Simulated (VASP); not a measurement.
# Density of states of NiPt, spin by spin

NiPt in the tetragonal space group P4/mmm; a = 2.689 Å and c = 3.547 Å. Calculated in VASP with the PBEsol functional (12 × 12 × 9 k-points). The cell was relaxed with PBEsol. Zero is the Fermi level. The minority spin is drawn downwards.

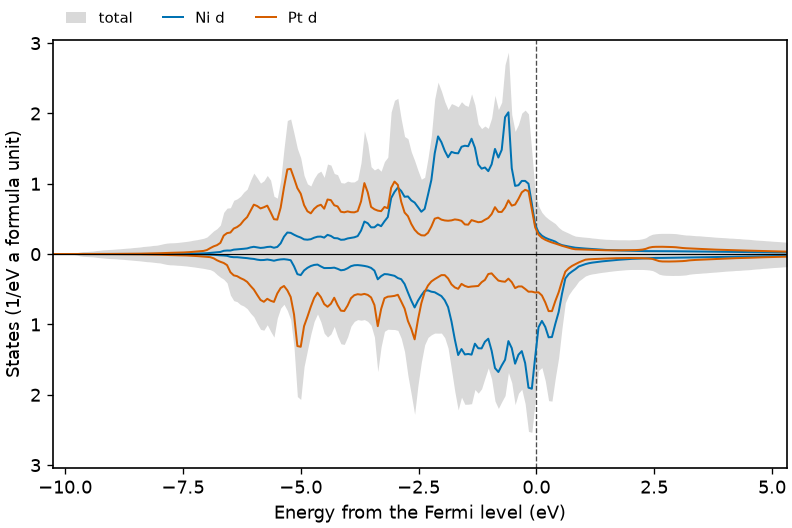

The majority spin holds 0.89 more electrons a formula unit than the minority spin, so the spin moment is 0.89 μB. At the Fermi level the majority spin has 0.81 and the minority spin 1.9 states per eV and formula unit, 2.4 times as many in the minority spin. Centres of the Ni d states: −1.7 eV for the majority spin and −1.2 eV for the minority spin, so exchange splits them by 0.5 eV. PBEsol tends to exaggerate the moments of weak itinerant magnets. Of the few simple magnetic orders tried, parallel moments have the lowest energy. That alone doesn't make NiPt a ferromagnet, since spirals and orders with longer periods weren't among them. The curves by orbital count only what lies inside spheres round the atoms. Spin–orbit coupling is left out; with Pt in the crystal it would split and shift some of these bands. Whether NiPt takes this structure at room conditions isn't tested here.

Measured cost: 16 s on 4 MPI ranks of Intel Xeon 6975P-C (Granite Rapids), shared host (VASP, SCF and DOS, PBEsol, spin-polarised, NiPt, 2 atoms, k-mesh 12×12×9, cutoff 400 eV).
